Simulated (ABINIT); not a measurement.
# The band structure of MgS

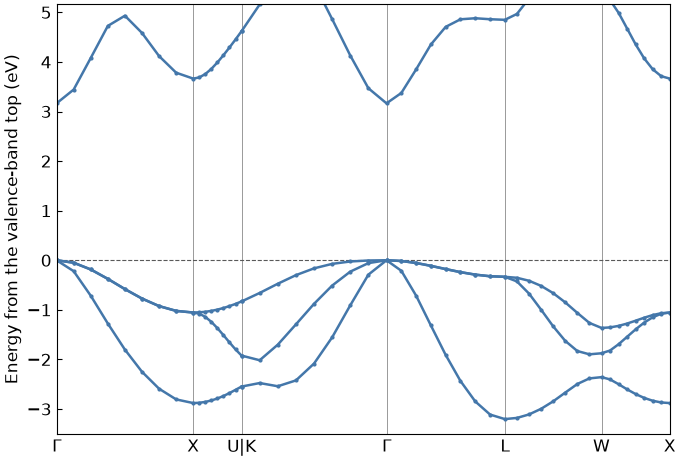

MgS, cubic, space group F4̄3m (No. 216); a = 5.666 Å. The plot shows bands calculated in ABINIT with the LDA functional (a plane-wave cutoff of 1034 eV). Dots are the computed points. Zero is the top of the valence band.

Both band edges lie at Γ on this path. The smallest gap on the path, 3.17 eV, is a vertical one to within 0.01 eV. The uppermost set of filled bands, three in number, spans 3.2 eV on these lines. LDA as a rule gives too small a gap, so the measured one is probably larger. MgS normally takes another structure (Fm3̄m).

Measured cost of this study's runs, whether or not they are used above (ABINIT, LDA, MgS, 2 atoms, cutoff 38 Ha), all on 4 MPI ranks of Arm Neoverse N1, shared host:

| run | k-mesh | wall time |
| --- | --- | --- |
| SCF | 6×6×6 | 14 s |
| bands | – | 20 s |

Each time is that of one step. Some steps read the files of earlier runs, which need not all be listed here.
